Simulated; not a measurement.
**C2H6AlF: single-point calculation**

C2H6AlF, computed with RKS wB97X-V/def2-TZVPP.

The geometry comes from this level: PBE0-D4/def2-TZVP.

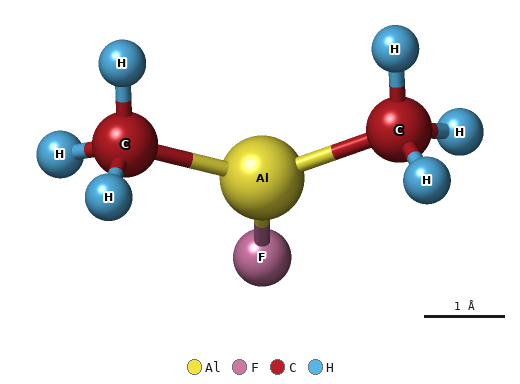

*The structure as given in the input (ball-and-stick view, seen at a tilt). Sticks mark near contacts.*

Bond lengths as drawn: Al–C 1.94 Å, Al–F 1.66 Å and C–H 1.09 to 1.10 Å.

### Input file
```yaml
crystal:
  periodic: [false, false, false]
  atoms:
    - {symbol: Al, position_ang: [0.602536, 0.044647, -0.271113]}
    - {symbol: F, position_ang: [1.431731, 1.418897, 0.147560]}
    - {symbol: C, position_ang: [-0.494647, 0.130623, -1.872003]}
    - {symbol: C, position_ang: [0.852260, -1.514181, 0.861022]}
    - {symbol: H, position_ang: [0.054431, -0.267897, -2.732601]}
    - {symbol: H, position_ang: [-0.779604, 1.155940, -2.119218]}
    - {symbol: H, position_ang: [-1.405054, -0.467829, -1.776312]}
    - {symbol: H, position_ang: [-0.059325, -2.113319, 0.939283]}
    - {symbol: H, position_ang: [1.174066, -1.241417, 1.868832]}
    - {symbol: H, position_ang: [1.624508, -2.169562, 0.442630]}
basis:
  gaussian: {orbitals: def2-TZVPP}
hamiltonian: {xc: {name: wB97X-V}}
```

Command:
```bash
dft run in.yaml --threads 8 --pin off --events-out ev --progress --plain --max-ram 19148MiB
```

### Output
```
Functional definition: wB97X-V
  name "wB97X-V"
  cite "Mardirossian & Head-Gordon, Phys. Chem. Chem. Phys. 16, 9904 (2014) doi:10.1039/C3CP54374A"
  cite "Becke, J. Chem. Phys. 107, 8554 (1997) doi:10.1063/1.475007"
  cite "Vydrov & Van Voorhis, J. Chem. Phys. 133, 244103 (2010) doi:10.1063/1.3521275"
  parameter omega = 0.3/bohr
  parameter cx = 0.167
  parameter cx1 = 0.603
  parameter cx2 = 1.194
  parameter css0 = 0.556
  parameter css1 = -0.257
  parameter cos0 = 1.219
  parameter cos1 = -1.850
  parameter b = 6.0
  parameter c = 0.01
  exchange = spin_sum(e_x_unif_sr(omega)*poly(b97_u_x, 1 - cx, cx1, cx2)) + cx*exact_x_sr(omega) + exact_x_lr(omega)
  correlation = spin_sum(e_c_pw_same_spin*poly(b97_u_same, css0, css1))
      + integral(e_c_pw_opposite_spin*poly(b97_u_opposite, cos0, cos1)) + vv10(b, c)
1158 factors; their error is unknown
294 factors; integrals over basis functions are off by at most 8.8e-6 eV
mean field evaluation 1: about -11481.7135 eV, gradient 5.8e1 eV
mean field evaluation 2: about -11483.8215 eV, gradient 5.2e1 eV
mean field evaluation 4: about -11488.0394 eV, gradient 1.7e0 eV
mean field evaluation 8: about -11488.0537 eV, gradient 5.6e-2 eV
mean field evaluation 16: about -11488.0552 eV, gradient 4.7e-5 eV
mean field -11488.05519501 eV, -422.1782415330 hartree, gradient 4.7e-5 eV, S^2 0.000000; 0 other end points of the search recorded, 0 dependent functions left out
reference -11488.05519286 eV, -422.1782414540 hartree; 20, 20 occupied and 199, 199 virtual orbitals, 1158 factors
Total energy: -11488.05519286 eV, -422.1782414540 hartree
```

### Results in brief

| quantity | value |
| --- | --- |
| outcome | converged |
| total energy | −11488.0552 eV |
| SCF solution under orbital rotations | stable |
| hardware | 8 threads of Arm Neoverse V1, 23 GiB of memory available, shared host |
| wall time | 3 s (CPU time 21 s) |
| peak memory | 0.61 GiB |
